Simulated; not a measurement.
# Charge state −1 of H_i (8-fold void) in SiO2 (P3_121), part 2 of 2

Aim: the structure, spin and electronic states of H_i (8-fold void) in SiO2 (P3_121) with charge −1. The model is a cell of 72 host atoms with 1 H put in.

Plane-wave PAW DFT, r2SCAN; relaxation and single points of a defect supercell at fixed charge in a uniform background.

So far: The starting structure; Relaxing the atoms, r2SCAN.

**2. Relaxing the atoms, r2SCAN (continued)**

Level of this step: plane-wave PAW DFT, r2SCAN; relaxation of all atoms of a defect supercell at fixed charge in a uniform background.

Step by step:

```tsv
step	energy less that of the first step (eV)	largest force component (eV/Å)
1	0.0000	4.7337
2	-2.4755	4.1410
3	-4.4537	1.6112
4	-4.9487	0.5236
5	-5.0784	0.6187
6	-5.1752	0.8533
7	-5.3963	1.2860
8	-5.3948	3.6042
9	-5.7093	0.5490
10	-5.8489	0.2586
11	-5.9130	0.1592
12	-5.9238	0.2066
13	-5.9294	0.2408
14	-5.9342	0.0363
15	-5.9342	0.0355
16	-5.9343	0.0087
```

Relaxation step 8 was tried and not accepted.

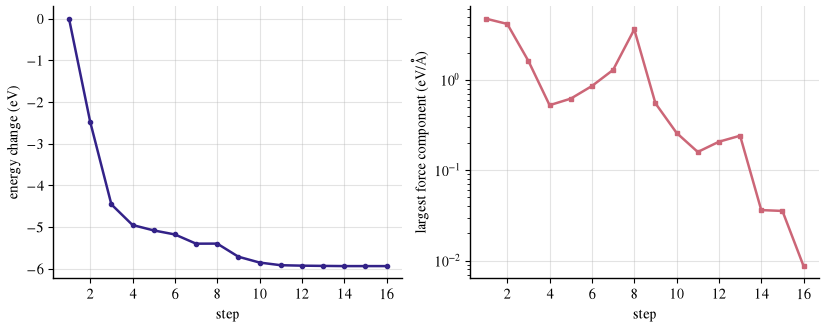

Energy and largest force along the relaxation.

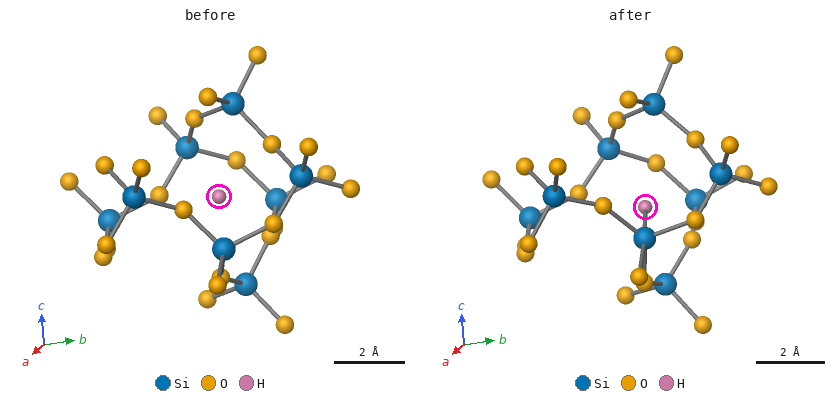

Before and after: the atoms that start within 5 Å of the centre. H73, which moves most, is ringed if it is among them.

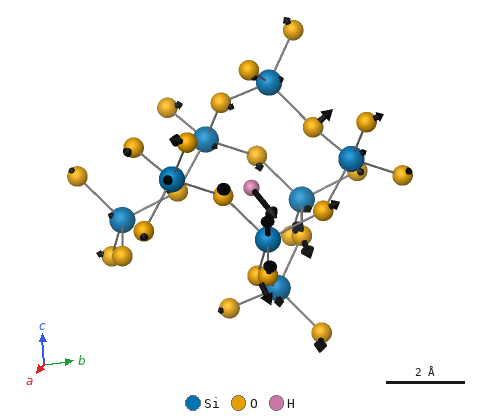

Displacements in the relaxation from the typed sites near the centre, exaggerated; the longest in the cell stands for 0.58 Å.

The atoms that moved most (Å, from the sites as typed, ahead of the random displacement):

```tsv
atom	dx	dy	dz	length
H73	0.418	0.325	-0.232	0.578
Si1	-0.379	-0.067	0.133	0.407
O13	0.020	0.113	-0.258	0.282
O18	-0.259	-0.015	0.067	0.268
O54	-0.130	0.043	-0.229	0.267
Si47	-0.228	0.056	0.119	0.263
O7	0.207	0.052	0.136	0.253
O49	-0.192	0.058	0.074	0.214
```

The largest force component ends at 0.0087 eV/Å, within the tolerance of 0.02 eV/Å. The energy fell by 5.93 eV, counted from the randomly displaced start.

Neighbours of H73 at the end:

```tsv
atom	distance (Å)
Si1	1.518
O7	2.196
O13	2.231
O5	2.323
O6	2.509
O54	2.516
Si11	2.710
O59	2.781
Si21	2.792
O44	2.820
```

Among the atoms that came to bonding distance: Si1–H73 1.52 Å (from 2.47).

**3. Single point on the relaxed structure**

Defect states can disperse in a cell of this size, so the energy is taken again at a 2×2×2 shifted mesh, on the relaxed structure. This run also reports how far each state near the gap is spread.

The sampling is now a 2×2×2 shifted mesh.

Input file qm1.point/input.yaml:

```yaml
crystal:
  checkpoint: "../qm1.relax.run"
  host: checkpoint
total_charge: -1
basis:
  ecutwfc: 500
  xc_grid: 2
hamiltonian:
  xc: r2scan
kpoints:
  mp_grid: { grid: [2, 2, 2], shift: [0.5, 0.5, 0.5] }
scf:
  occupations: { method: fermi_dirac, width: 0.01 }
  max_iter: 80
output:
  forces: true
  eigenvalues: true
  charged_corrections:
    epsilon: [2.49, 2.49, 2.52]
    static_epsilon: [4.62, 4.62, 4.85]
    defect_position: [1.0, 0.173454, 0.083333]
  eigenstates: { localisation: true }
  populations: true
  band_densities: [{ bands: [v1, v1] }, { bands: [c1, c1] }]
  write_density: true
  write_potential: true
  volumetric_format: npy
  elf: true
checkpoint:
  read: "../qm1.relax.run"
  write: "../qm1.point.run"
  compress: false
  write_wavefunctions: false
  write_every: 100000
```

On the command line:

```console
dft run input.yaml --threads 4 --pin off --max-ram 7536MiB --backend cpu --events-out ev --progress --plain --runs-dir out
```

Numbers of over 12 decimals in the logs are rounded to 6 here.

Log:

```text
[...]
crystal.checkpoint: the structure is that of <dir>, a `relax` run, at its step 16: its result, under r2scan at a charge of -1 e; 73 atoms read, 0 with a starting moment; crystal.structure_sha256 for this input is
[...]
Crystal: 73 atoms, lattice volume = 908.723 Å³
Basis set: ecut = 500 eV, 23025 PW (Γ), exchange–correlation on 144×144×160 points (8 copies of the dense FFT grid, shifted against one another)
Bands: 266, of which v1, the nominal top of the filled ones, is band 193 counted from 1 (192 counted from 0)
Symmetry: 1 space group operations
[...]
k-points: 4 of 8 (time reversal used)
[...]
Stability of the state it starts from, as read at its close in the unpolarized treatment: not read negative (Ritz values of 1 − χ₀K, real part plus size of imaginary part, from 0.97 to 1.1, by its mixing steps under no symmetry)
[...]
SCF iter   4: F=-42730.111410 eV  HF=-42730.111410 eV  |F-HF|=1.81e-8  |Δ(HF+E_count)|=   6.53e-8  Δρ=3.12e-6  dr2=7.81e-8  dr2_τ=4.83e-9  ethr=2.59e-11  ⟨swp⟩=11.2  Hψ=7880  notcnv=0
SCF 1 converged in 4 iterations: F = -42730.111410 eV  dr2 = 7.81e-8
[...]
SCF converged after 4 iterations
Free energy (F): -42730.111410 eV
[...]
Internal energy: -42730.111410 eV  (E = F + TS)
E sigma→0 (E₀):  -42730.111410 eV
Fermi energy:    6.732731 eV
[...]
--- Forces (eV/Å), atoms counted from 1 ---
  atom   1  Si     0.01600620    -0.00492717    -0.00161731
  atom   2  Si     0.00123441    -0.00039082    -0.00193307
  [... 3 atoms left out ...]
  atom   6  O     -0.00215493     0.00782893     0.00022607
  atom   7  O     -0.00432997     0.00401659    -0.00504378
  [... 5 atoms left out ...]
  atom  13  O      0.00243656    -0.00183927     0.00450020
  [... 25 atoms left out ...]
  atom  39  Si    -0.00325419    -0.00239389     0.00713965
  [... 3 atoms left out ...]
  atom  43  O     -0.00278898     0.00178623    -0.00459995
  atom  44  O      0.00518646    -0.00197911    -0.00260909
  [... 9 atoms left out ...]
  atom  54  O     -0.00055971     0.00002525    -0.00519300
  [... 4 atoms left out ...]
  atom  59  O      0.00294650     0.00450606     0.00102784
  [... 13 atoms left out ...]
  atom  73  H     -0.01437784    -0.00279269     0.00808149
  max |Σ_I F_I| component: 5.15e-3 eV/Å
[...]
F Makov-Payne    = n/a  (the rows are of the electrons' constant alone; dft place-levels tells what screens the charge)
[...]
--- Band table (eV) ---
[...]
[... further k-points left out ...]
--- Löwdin populations: 73 sites ---
  site symbol       q [e]
     0     Si      2.4121
     1     Si      2.1412
  [... 3 atoms left out ...]
     5      O      6.8215
     6      O      6.8335
  [... 5 atoms left out ...]
    12      O      6.8269
  [... 25 atoms left out ...]
    38     Si      2.1405
  [... 3 atoms left out ...]
    42      O      6.8285
    43      O      6.8251
  [... 9 atoms left out ...]
    53      O      6.8230
  [... 4 atoms left out ...]
    58      O      6.8238
  [... 13 atoms left out ...]
    72      H      1.2891
  spilling = 0.013535 (of n_electrons = 386.000000)
--- Band densities, each state counted as filled ---
  window                                       electrons  max residual (eV)  cut levels
  bands: [v1, v1]                               2.000000             1.4e-9           0
  bands: [c1, c1]                               2.000000             9.1e-5           0
```

The job ended after 92 s (4 threads of Arm Neoverse V2, shared host; peak memory 5.3 GiB; 6 min of CPU time).

Reading the cycles: dr2 is the Hartree energy of the density residual (eV), the measure of convergence; HF is the Harris–Foulkes estimate of the energy, which meets the free energy F at convergence.

Under r2SCAN at a 2×2×2 shifted mesh the largest force component on this structure is 0.02 eV/Å.

States next to the filling edge at the first k-point, on the run's own zero (eigenstates.tsv). The participation number counts the atoms that a state is spread over, of 73; bands count from 0.

```tsv
spin	band	energy (eV)	occupation	participation	largest share on	share
both	187	1.934	2.00	31.3	O41	0.07
both	188	1.988	2.00	24.3	O49	0.12
both	189	2.278	2.00	5.8	O5	0.34
both	190	2.544	2.00	3.3	O18	0.53
both	191	2.915	2.00	3.0	O18	0.54
both	192	4.364	2.00	3.4	H73	0.49
both	193	9.493	0.00	62.6	O70	0.03
both	194	10.160	0.00	53.4	O50	0.04
both	195	10.236	0.00	49.5	O4	0.04
both	196	10.447	0.00	52.9	O58	0.04
both	197	10.888	0.00	59.0	O31	0.03
```

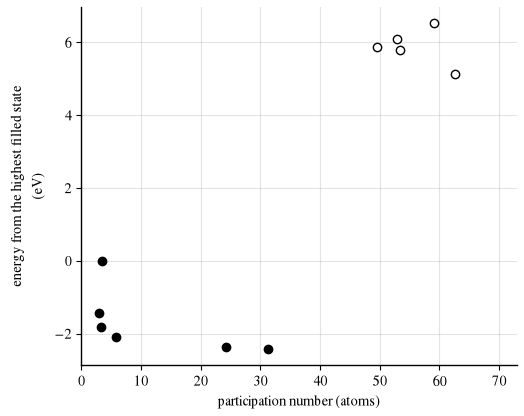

States next to the filling edge at the first k-point: energy against spread. Filled marks are occupied, open marks empty.

Under r2SCAN at the first k-point of a 2×2×2 shifted mesh, the highest filled state is spread over 3 of 73 atoms, and the lowest empty one, 5.13 eV above it, is spread over 63 of 73 atoms.

Löwdin populations of the atoms near the centre, and their excess over far atoms of the same element, which can also hold differences between inequivalent host sites (the log counts sites from 0):

```tsv
atom	distance from the centre (Å)	electrons	excess
H73	0.58	1.289	-
Si1	2.07	2.412	0.266
O59	2.33	6.824	-0.004
O44	2.34	6.825	-0.002
Si39	2.41	2.141	-0.006
O6	2.47	6.822	-0.006
O7	2.48	6.833	0.006
O54	2.51	6.823	-0.005
```

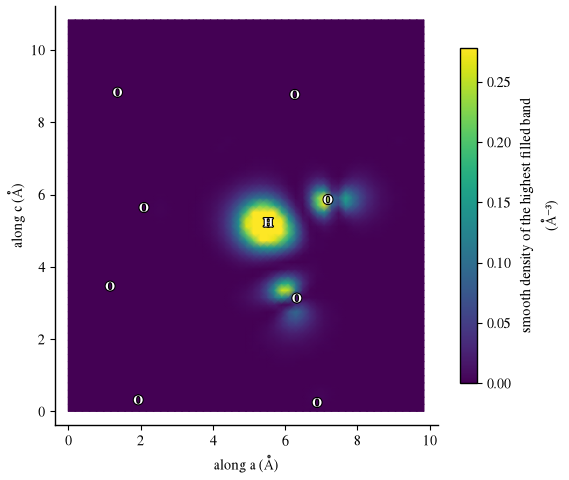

Smooth density of the highest filled band in the ac plane at fractional y = 0.173, through the centre, with atoms of O and H within 0.45 Å of it.

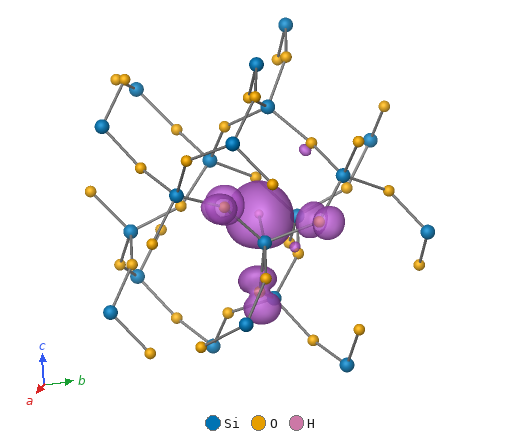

Surface of smooth density of the highest filled band = 0.057 Å⁻³, which holds about 70 % of the integral of its size. Atoms within 5.5 Å of the centre are drawn.

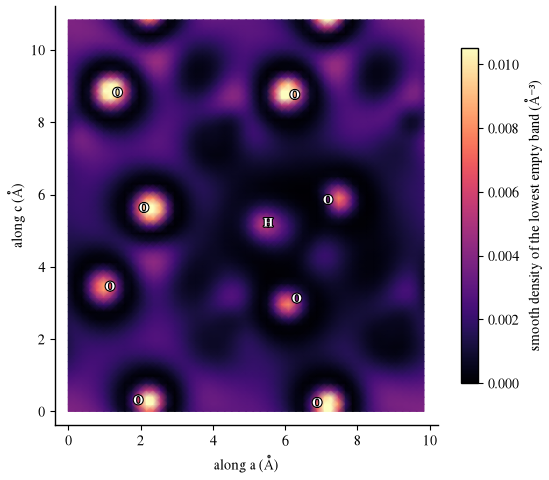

Smooth density of the lowest empty band in the ac plane at fractional y = 0.173, through the centre, with atoms of O and H within 0.45 Å of it.

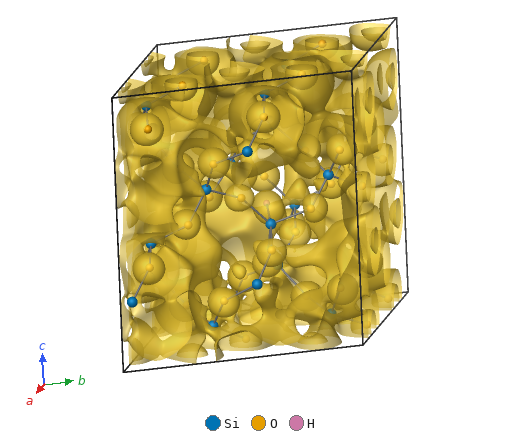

Surface of smooth density of the lowest empty band = 0.0021 Å⁻³, which holds about 70 % of the integral of its size.

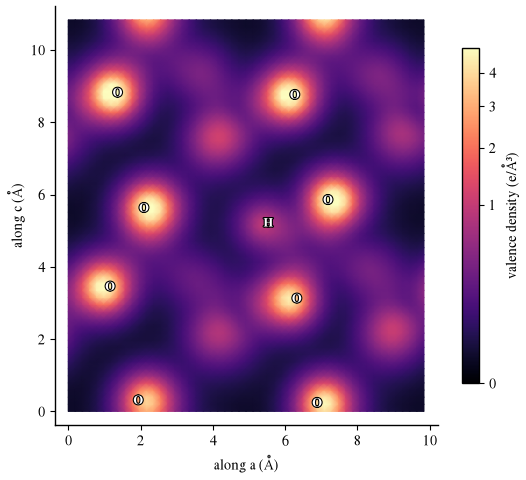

Valence density in the ac plane at fractional y = 0.173, through the centre, with atoms of O and H within 0.45 Å of it. It is the smooth field of the valence electrons, not physical close to the nuclei. The colour scale is stretched toward low values.

From the caveats of place-levels on the r2SCAN run of this state at a 2×2×2 shifted mesh, each cut to its opening words:

- charge −1: its alignment with the host at atomic sites is doubtful: the mean over the far sites moves by -0.0701 eV from their farther parts to their nearer, more than [...]
- charge −1: its displacements don't fall off away from the defect: farther atoms stand 0.09 Å off the host's places

**4. Results**

| Item | Value |
| --- | --- |
| charge | −1 |
| total moment | none, the run has no spin polarisation |
| energy gained in the first finished relaxation of this state as set up | 5.93 eV, from the start as set up |
| largest displacement from the places given at the start | 0.58 Å |
| neighbours of H73 | Si 1.52, O 2.20, O 2.23, O 2.32, O 2.51, O 2.52 Å |
| correction by place-levels, image charge and alignment (r2SCAN) | 0.36 eV |
| highest filled state at the first k-point | spread over 3 of 73 atoms |
| lowest empty state at the first k-point | 5.13 eV above it, spread over 63 of 73 atoms |

In words: At charge −1 the cell relaxes by 5.93 eV from its start (a figure that depends in part on that start) in its first finished relaxation; after the last one (r2SCAN) atoms stand up to 0.58 Å from the places given at the start; at the first k-point the highest filled state is spread over 3 of 73 atoms and the lowest empty one lies 5.13 eV above it. place-levels (r2SCAN) holds charge −1 at 0 μB, and puts (0/−1) at 3.84 eV (no change of the lowest state) above the valence top, with a gap of 6.60 eV. The energy fell by 5.934 eV from the randomly displaced start; against the sites as typed, H73 ends farthest off, by 0.58 Å. Against a neutral run at the same places, place-levels reads the difference in charge as narrow (0.79 Å where it is widest against the cell, wide from 1.48 Å); the carrier so read can be that of either run. Keep in mind: r2SCAN makes the gap too small and tends to spread out bound carriers.

[Logs are printed without paths, hosts, clocks, repeated set-up lines and the standing remarks that a program may print on its own settings, such as how far it seeks lower states.]

[Hosts, paths, dates, database ids (printed as entryN), source tags and the programs' standing remarks are cut or masked in the printed files.]

[A defect's name tells the site on which it was built; relaxed atoms can leave that site.]

[For some hosts the program warned that the k-mesh of the response run may be too coarse for force constants and the static dielectric constant; such warnings are not shown here.]
